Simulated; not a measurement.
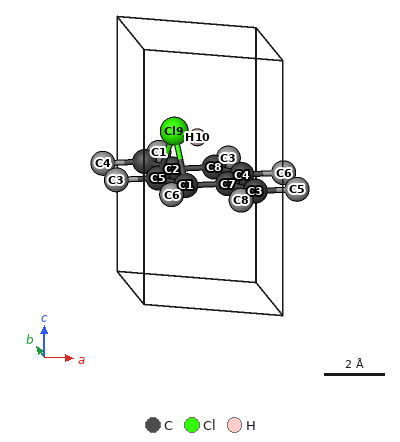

**Figure 1.** The structure (ball-and-stick view of the cell of the calculation, with the vacuum cut short, seen slightly off an axis; neighbours outside the cell are drawn fainter; atoms are numbered from 1 in the order of the input). An atom can appear more than once, as a periodic image.

## Run report: C8HCl, single-point calculation

The run: single-point calculation of C8HCl (slab, 10 atoms in the cell). Method and program: DFT PBE+D3(BJ), scalar-relativistic, plane waves, PAW, PAW set soft_1, no spin polarisation.

The structure derives from an entry of the Crystallography Open Database. Figures and captions count atoms from 1; the log counts them from 0 in places.

Input file:
```yaml
crystal:
  lattice:
    - [4.9313048819, 0.0, 0.0]
    - [-2.4656524409, 4.2706353015, 0.0]
    - [0.0, 0.0, 18.0000331942]
  atoms:
    - { symbol: C, position: [0.3333333333, 0.1666666667, 0.2222236565] }
    - { symbol: C, position: [0.3333333333, 0.6666666667, 0.2222236565] }
    - { symbol: C, position: [0.8333333333, 0.1666666667, 0.2222236565] }
    - { symbol: C, position: [0.8333333333, 0.6666666667, 0.2222236565] }
    - { symbol: C, position: [0.1666666667, 0.3333333333, 0.2222218124] }
    - { symbol: C, position: [0.1666666667, 0.8333333333, 0.2222218124] }
    - { symbol: C, position: [0.6666666667, 0.3333333333, 0.2222218124] }
    - { symbol: C, position: [0.6666666667, 0.8333333333, 0.2222218124] }
    - { symbol: Cl, position: [0.2636715666, 0.2363284334, 0.320001254] }
    - { symbol: H, position: [0.4029951, 0.0970049, 0.320001254] }
basis:
  ecutwfc: 420
kpoints:
  mp_grid: { grid: [6, 6, 1] }
hamiltonian:
  xc: pbe
  pseudopotentials: { kind: paw, paw: { folder: soft_1 } }
  dispersion: d3bj
scf:
  occupations: { method: gaussian, width: 0.1 }
output:
  forces: true
  eigenvalues: true
  write_density: true
  write_potential: true
  elf: true
  volumetric_format: npy
efield:
  axis: 3
  dipole_correction: true
  ramp_width: 0.04
```

Run as:
```bash
dft run input.yaml --threads 1 --pin off --max-ram 3072MiB --backend cpu --events-out ev --progress --plain --runs-dir out
```

Log:
```
Engine: dft, aarch64-unknown-linux-gnu
Pseudopotentials: kind: paw
Pseudopotential: C, paw, valence charge 4, recommended cutoff 420 eV (normal), [file]
Pseudopotential: Cl, paw, valence charge 7, recommended cutoff 420 eV (normal), [file]
Pseudopotential: H, paw, valence charge 1, recommended cutoff 420 eV (normal), [file]
Functional definition: PBE
  parameter kappa = 0.804
  parameter beta = 0.06672455060314922
  exchange = pbe_x(kappa = kappa, mu = beta*pi^2/3)
  correlation = pbe_c(beta = beta)
Crystal: 10 atoms, lattice volume = 379.077 Å³
Basis set: ecut = 420 eV, 7375 PW (Γ), exchange–correlation on 72×72×250 points (8 copies of the dense FFT grid, shifted against one another)
Bands: 30, of which v1, the nominal top of the filled ones, is band 20 counted from 1 (19 counted from 0)
Symmetry: 2 space group operations
Space group: Cm (ITA 8), of the structure as read, at distance tolerance 7.2e-5 Å
k-points: 13 of 36 (time reversal used)
Non-local potential: C, projectors of the file, l = 0: 2, l = 1: 2, l = 2: 1
Non-local potential: Cl, projectors of the file, l = 0: 2, l = 1: 2, l = 2: 1
Non-local potential: H, projectors of the file, l = 0: 2, l = 1: 1
PAW form: soft (Blöchl's): semilocal exchange-correlation on the pseudo side does not see the compensation charge
PAW one-centre angular grid: C, 110 points (default); XC on 64 Gauss nodes
PAW one-centre angular grid: Cl, 110 points (default); XC on 64 Gauss nodes
PAW one-centre angular grid: H, 110 points (default); XC on 64 Gauss nodes
Initial density: superposition of atomic densities (neutral atoms: chi_scale 0, normalization atom)
Initial wavefunctions: pseudopotential atomic-orbital guess
Functional: x = pbe(κ = 0.804, μ = 0.2195149727645171), c = pbe(β = 0.06672455060314922)
SCF iter   1: F=—  HF=-3104.293900 eV  |F-HF|=—  |Δ(HF+E_count)|=         —  Δρ=6.13e-2  dr2=1.95e1  ethr=3.10e-3  p=-0.000 e·Å  D=-1.10e-6 V/Å  ΔV_dip=0.00 eV  dr2_dipole=6.57e-1  V_vac-E_F(+/−)=6.51/6.51 eV  ⟨swp⟩=8.7  Hψ=2501  notcnv=0  defer=10
efield: sawtooth ramp at fractional position 0.7511 (placed from the atoms, in the widest stretch of the axis that holds none; the zero of the levels goes with the place), width 0.0400; the density the first Hamiltonian is built on has a dipole p = -0.000 e·Å; the dipole correction subtracts the counter field D = -1.10e-6 V/Å, which shifts the + side's vacuum level by +0.00 eV against the − side's; the planar-averaged density in the ramp window peaks in size at 7.0e-7 e/Å³
preconditioner: auto → LDOS  [insulator: Δε(μ)=0.221 eV  Ē_g=15.237 eV  σ=0.100 eV  W_gap=0.66  n_scr=52 (ndim 8)  ℏωp=11.8 eV  f_vac=0.705  D(μ)=1.14/eV (n_scr^D=4)  ε∞_Penn≈1.6  β→1.0]
SCF iter   2: F=—  HF=-3098.812191 eV  |F-HF|=—  |Δ(HF+E_count)|=    5.48e0  Δρ=2.63e-2  dr2=3.38e0  ethr=3.10e-3  p=0.143 e·Å  D=6.85e-2 V/Å  ΔV_dip=-1.23 eV  dr2_dipole=1.01e-1  V_vac-E_F(+/−)=2.31/3.55 eV  ⟨swp⟩=5.6  Hψ=1373  notcnv=0  defer=31
preconditioner: auto → Resta (q_TF=auto, 1.875 Å⁻¹)  ε∞=1.8  [insulator: Δε(μ)=0.372 eV  Ē_g=13.293 eV  σ=0.100 eV  W_gap=0.99  n_scr=52 (ndim 8)  ℏωp=12.1 eV  f_vac=0.724  D(μ)=0.08/eV (n_scr^D=0)  ε∞_Penn≈1.8  vacuum switching on, ρ_ref=1.3e-2 e/Å³  β→0.5]
SCF iter   3: F=—  HF=-3097.948833 eV  |F-HF|=—  |Δ(HF+E_count)|=   8.63e-1  Δρ=7.28e-3  dr2=2.32e-1  ethr=3.10e-3  p=0.075 e·Å  D=3.58e-2 V/Å  ΔV_dip=-0.64 eV  dr2_dipole=1.13e-3  V_vac-E_F(+/−)=3.40/4.05 eV  ⟨swp⟩=3.5  Hψ=914  notcnv=0  defer=57
SCF iter   4: F=—  HF=-3097.904356 eV  |F-HF|=—  |Δ(HF+E_count)|=   4.45e-2  Δρ=2.55e-3  dr2=1.15e-2  ethr=5.79e-4  p=0.076 e·Å  D=3.62e-2 V/Å  ΔV_dip=-0.65 eV  dr2_dipole=2.50e-4  V_vac-E_F(+/−)=3.37/4.02 eV  ⟨swp⟩=2.2  Hψ=700  notcnv=0  defer=57
SCF iter   5: F=—  HF=-3097.908888 eV  |F-HF|=—  |Δ(HF+E_count)|=   4.53e-3  Δρ=7.08e-4  dr2=1.46e-3  ethr=2.87e-5  p=0.088 e·Å  D=4.21e-2 V/Å  ΔV_dip=-0.76 eV  dr2_dipole=1.58e-5  V_vac-E_F(+/−)=3.25/4.01 eV  ⟨swp⟩=2.0  Hψ=618  notcnv=0  defer=57
SCF iter   6: F=—  HF=-3097.909466 eV  |F-HF|=—  |Δ(HF+E_count)|=   5.78e-4  Δρ=1.77e-4  dr2=1.30e-4  ethr=3.66e-6  p=0.086 e·Å  D=4.10e-2 V/Å  ΔV_dip=-0.74 eV  dr2_dipole=5.89e-6  V_vac-E_F(+/−)=3.27/4.00 eV  ⟨swp⟩=2.2  Hψ=630  notcnv=0  defer=57
SCF iter   7: F=—  HF=-3097.909473 eV  |F-HF|=—  |Δ(HF+E_count)|=   7.42e-6  Δρ=7.12e-5  dr2=1.82e-5  ethr=3.25e-7  p=0.084 e·Å  D=4.03e-2 V/Å  ΔV_dip=-0.73 eV  dr2_dipole=3.59e-8  V_vac-E_F(+/−)=3.27/4.00 eV  ⟨swp⟩=2.0  Hψ=559  notcnv=0  defer=57
SCF iter   8: F=—  HF=-3097.909374 eV  |F-HF|=—  |Δ(HF+E_count)|=   9.89e-5  Δρ=1.85e-5  dr2=1.30e-6  ethr=4.55e-8  p=0.084 e·Å  D=4.03e-2 V/Å  ΔV_dip=-0.72 eV  dr2_dipole=7.06e-8  V_vac-E_F(+/−)=3.27/4.00 eV  ⟨swp⟩=2.2  Hψ=595  notcnv=0  defer=57
SCF iter   9: F=—  HF=-3097.909375 eV  |F-HF|=—  |Δ(HF+E_count)|=   3.67e-7  Δρ=6.97e-6  dr2=3.21e-7  ethr=3.24e-9  p=0.084 e·Å  D=4.01e-2 V/Å  ΔV_dip=-0.72 eV  dr2_dipole=3.79e-8  V_vac-E_F(+/−)=3.27/4.00 eV  ⟨swp⟩=2.3  Hψ=561  notcnv=0  defer=57
SCF iter  10: F=-3097.909375 eV  HF=-3097.909375 eV  |F-HF|=8.63e-9  |Δ(HF+E_count)|=   1.03e-7  Δρ=2.06e-6  dr2=2.28e-8  ethr=2.50e-10  p=0.084 e·Å  D=4.02e-2 V/Å  ΔV_dip=-0.72 eV  dr2_dipole=1.54e-9  V_vac-E_F(+/−)=3.27/4.00 eV  ⟨swp⟩=28.1  Hψ=4779  notcnv=0
SCF 1 converged in 10 iterations: F = -3097.909375 eV  dr2 = 2.28e-8
  greatest PAW one-centre occupation: 0.926 electrons in one spin orbital (limit 2), on the Cl atom at site 8 (counted from 0), in its partial waves of l = 0
```

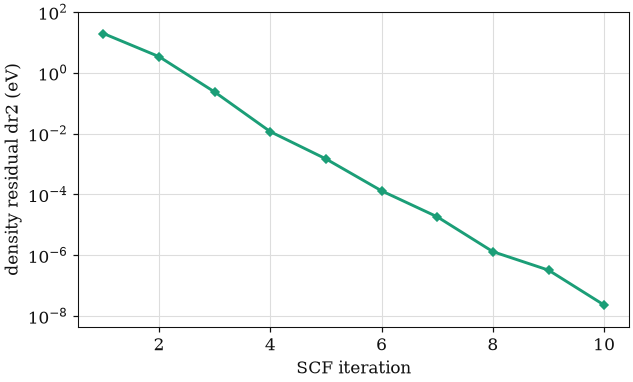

**Figure 2.** Convergence of the self-consistent field: density residual dr2 against the SCF iteration. The residual falls at every step.

```
WARN: The output density's exchange-correlation potential varies sharply where the density is thin. Do not read a vacuum level from v_tot or v_xc, or from such a field of the output density. On a cell that repeats whose density bears no net charge and no dipole along the vacuum's axis use v_es (v_loc + v_h of the components); under efield.dipole_correction with no amplitude use v_es + v_field, which holds any external_charges[].barrier, or the levels of the report's work_function block, which leave it out; under a non-zero efield.amplitude the vacuum is tilted and has no level; on a cell that repeats and bears such a dipole with no correction it is tilted too, and efield.dipole_correction with no amplitude gives each side of its ramp a level where efield: is served; in a cell that repeats whose density bears a net charge (total_charge, or a fill off its count) it is curved and has none; of a slab under crystal.periodic whose density bears no net charge use v_es, which has a level on each side, short of where the two are joined; of another it falls or rises all the way out and has none; of a slab beside external_charges read slab_vacuum_level instead, which it has where they leave it neutral. The grid or the basis barely resolves most such structure, and the values can differ between equally converged runs; as a rule a tighter scf.convergence.dr2_threshold does not remove it. Where the density itself ripples (under the LDA too) a higher basis.ecutwfc lessens it. The files hold the spikes' plane waves up to the density's cutoff. Files: v_tot_of_output_density and the like, and their columns of v_z.tsv (output.write_potential); v_xc_of_output_density and the like, and their columns of v_comp_z.tsv (output.write_potential_components). Measured: with its Gaussian average of σ = 0.25 Å subtracted twice, the exchange-correlation potential is over 0.1 eV at 825 of the grid points where the equally averaged density (valence and model cores) is under 1e-3 e/Å³, and 0.635 eV at the most among them, at an averaged density of 9.7e-4 e/Å³. The input density's (outcome.potential() and, of a run that writes arrays, v_tot and v_xc) is over 0.1 eV, so measured, at 814 points of its own thin density, 0.633 eV at the most. See output.write_potential in the manual, Limitations
SCF converged after 10 iterations
Free energy (F): -3097.909375 eV
Harris-Foulkes:  -3097.909375 eV  (|F-HF|=8.63e-9)
Internal energy: -3097.908954 eV  (E = F + TS)
E sigma→0 (E₀):  -3097.909165 eV
Entropy (-TS):   -0.000421 eV (-0.042 meV/atom)
Fermi energy:    -0.815950 eV
Dipole field:    D = 0.040134 V/Å  (p = 0.084077 e·Å, saw-weighted, corrected)
Work function:   Φ+ = 3.2743 eV   Φ− = 3.9968 eV
Levels:          The Fermi level and band energies are counted from a zero that moves with the ramp; work functions are not
--- Per-component energies (eV) ---
  E_band       = -433.590222
  E_kinetic    = 894.377990
  E_local      = -15841.704898  (includes V_loc(G=0)·N_el)
  E_nonlocal   = 221.526200
  E_hartree    = 7478.020983
  E_xc         = -497.107404
  E_vxc        = -597.413965  (∫ρ·V_xc dr)
  E_paw        = -1461.306305  (= ΣΔE_a)
  E_vpaw       = -67.271692  (= ΣTr[D̂ρ^β])
  E_aug_tail   = -0.000803  (compensation charges beyond the density's cutoff)
  E_efield     = 0.001687  (sawtooth field / dipole correction)
  E_vefield    = 0.850999  (∫n·V_field dr)
  E_ewald      = 6109.249274
  E_disp       = -0.965679  (pairwise vdW)
  E_smearing   = -0.000421  (= −TS)
  E_closure    = 0.000000  (closes the sum)
  Σ components = -3097.909375   (vs F -3097.909375, Δ=0.00e0)
--- Forces (eV/Å), atoms counted from 1 ---
  atom   1  C      2.03603919    -1.17550777    -4.48519134
  atom   2  C     -0.16755868     0.12647290    -0.72626384
  atom   3  C     -0.19330808     0.08187363    -0.72626384
  atom   4  C     -0.28904709     0.16688141    -0.22283122
  atom   5  C     -3.70226359     2.13750288    -4.96947534
  atom   6  C     -0.00284595    -1.19132038    -1.58030471
  atom   7  C      1.03029074     0.59812485    -1.58030471
  atom   8  C      0.36717392    -0.21198796     0.10842681
  atom   9  Cl    -2.84306764     1.64144587    12.10975821
  atom  10  H      3.76449965    -2.17343489     2.07256327
  max |Σ_I F_I| component: 1.13e-4 eV/Å
--- Band table (eV; the first three rows and the last of 13) ---
  k-point 0: bands = ["-23.1367", "-19.8115", "-16.4674", "-16.0381", "-15.7867", "-15.1300", "-15.0146", "-14.7765", "-10.7812", "-9.9471", "-8.2926", "-8.2510", "-7.9625", "-6.6232", "-6.6150", "-4.6377", "-4.6195", "-3.9854", "-3.7768", "-1.8498", "-0.2207", "0.3843", "0.6286", "1.3221", "2.6580", "2.7369", "3.3642", "4.2441", "4.7079", "5.1278"]
  k-point 1: bands = ["-23.0763", "-19.7867", "-17.1808", "-16.5883", "-16.2563", "-14.5956", "-14.3403", "-13.4269", "-10.8102", "-9.8698", "-8.7766", "-8.5551", "-7.9516", "-7.1134", "-6.1898", "-5.2746", "-4.9659", "-4.3869", "-3.8185", "-1.8709", "0.0462", "0.6284", "1.1426", "1.6200", "2.8458", "2.9404", "3.4773", "4.4288", "4.9498", "5.2739"]
  k-point 2: bands = ["-22.9451", "-19.6921", "-18.2196", "-17.0201", "-16.6199", "-13.5396", "-13.2110", "-11.5658", "-10.8098", "-10.0040", "-9.6422", "-9.3662", "-7.7809", "-7.4478", "-6.8751", "-5.8885", "-5.7125", "-5.0404", "-3.8541", "-1.8071", "0.3010", "1.0822", "2.0279", "2.7637", "3.2220", "3.5445", "3.8884", "4.7309", "5.1502", "5.3720"]
  k-point 12: bands = ["-22.8478", "-19.7306", "-18.7072", "-16.9093", "-16.7376", "-12.9591", "-12.1989", "-11.7293", "-10.6823", "-10.5632", "-9.3969", "-8.8870", "-8.7962", "-7.4148", "-6.5927", "-6.5886", "-6.3644", "-5.6264", "-3.5598", "-1.0540", "0.0246", "0.9439", "2.5022", "3.1909", "3.7579", "4.4523", "4.4806", "4.6611", "4.8747", "5.2214"]
```

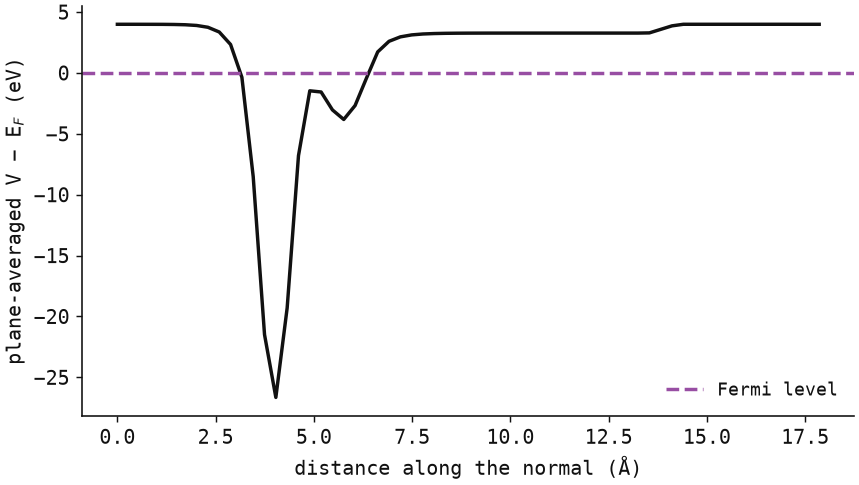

**Figure 3.** Plane average of the electrostatic potential energy of an electron across the cell, from the Fermi level. The vacuum level lies 3.27 eV above the Fermi level on the upper side and 4.00 eV on the lower.

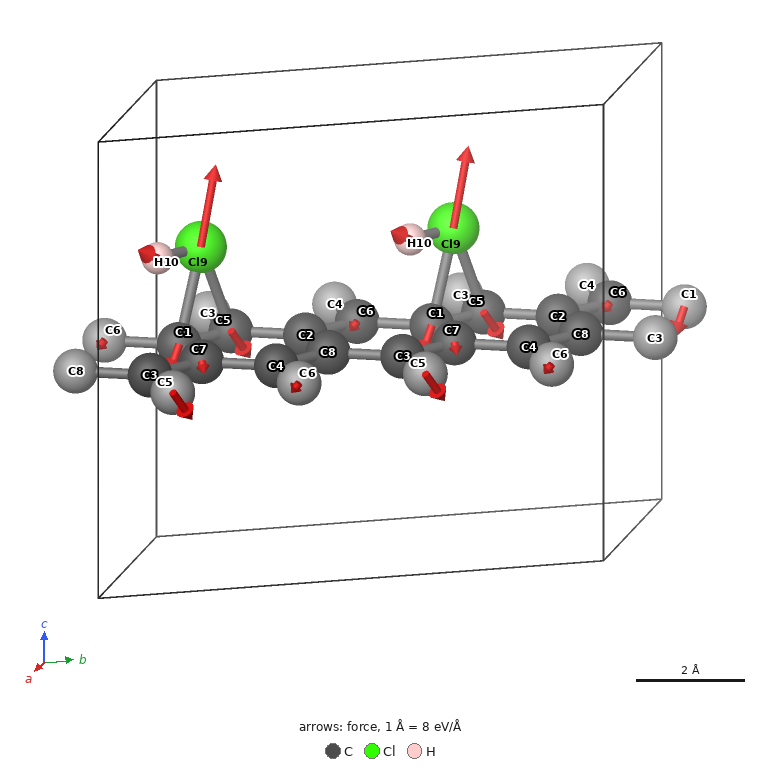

**Figure 4.** Forces on the atoms as red arrows (ball-and-stick view of the 1 × 2 repeat of the cell, with the vacuum cut short, seen slightly off an axis; neighbours outside the cell are drawn fainter; atoms are numbered from 1 in the order of the input); the smallest are left out. The largest act on Cl9 (12.55 eV/Å); C5 (6.56 eV/Å); C1 (5.06 eV/Å); H10 (4.82 eV/Å). The geometry is not a stationary point of this energy.

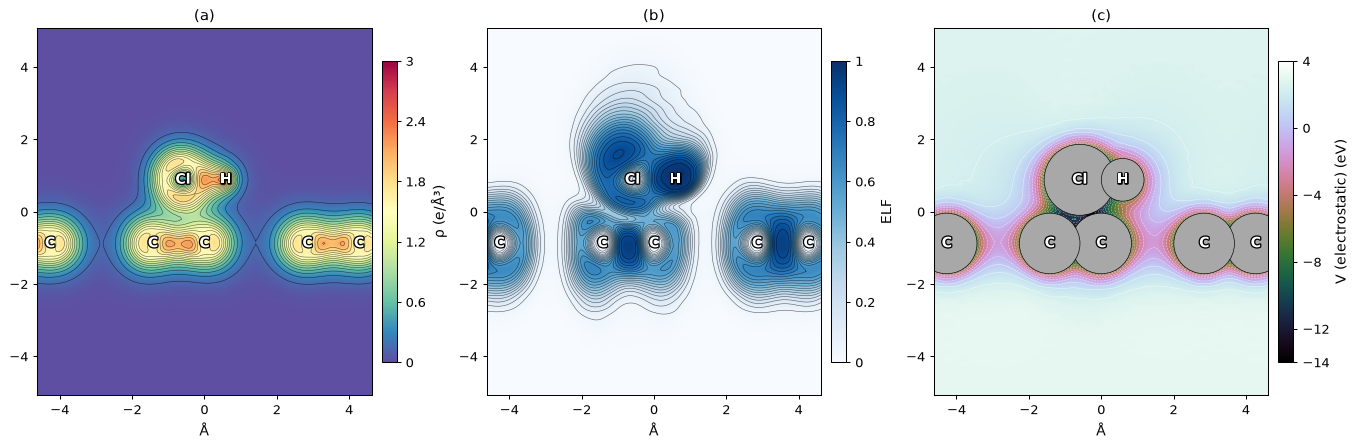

**Figure 5.** (a) valence charge density (pseudo); (b) ELF; (c) electrostatic potential energy of an electron on the (110) plane of the calculation cell, a cut from vacuum to vacuum. Grey discs, where drawn, cover atomic cores. The section cuts through C, Cl and H sites. Cl–H (1.19 Å): ρ at the midpoint is about 2.2 e/Å³; the ELF climbs to about 1 towards the hydrogen, as it does in any bond to H; a covalent bond by its length. C–C (1.42 Å): ρ is about 2.1 e/Å³ halfway, a local maximum along the line; the ELF peaks at about 0.95 between the atoms (a covalent bond). C–Cl (1.95 Å): ρ at the midpoint is about 0.86 e/Å³; the ELF peaks at about 0.80 between the atoms. The density dies away to nearly zero in the vacuum. The fields are those of the smooth PAW valence density.

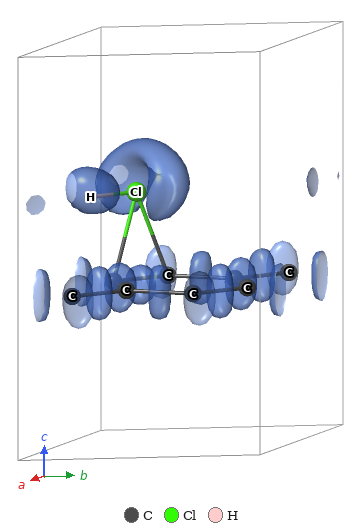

**Figure 6.** Isosurface of the ELF at 0.85 (blue), seen slightly off an axis. Only the valence region is drawn (cores and ρ < 0.01 e/Å³ removed). Sticks mark near contacts. Along the contacts the grid gives the following. C–C (1.42 Å): the ELF peaks at about 0.95 between the atoms, as expected for localised, shared-pair bonding.

Key numbers:

- outcome: converged
- electrons treated: 40
- free energy: −3097.9094 eV
- work function, top face: 3.27 eV
- work function, bottom face: 4.00 eV
- Fermi energy: −0.816 eV
- gap on the k-point mesh: 0.37 eV
- work function (upper face): 3.27 eV
- largest force (length of the vector): 12.547 eV/Å
- hardware: 1 thread of Arm Neoverse V1, 24 GiB of memory available, shared host
- wall time: 22 s
- peak memory: 0.5 GiB

The program warns: the exchange-correlation potential is rough where the density is thin.
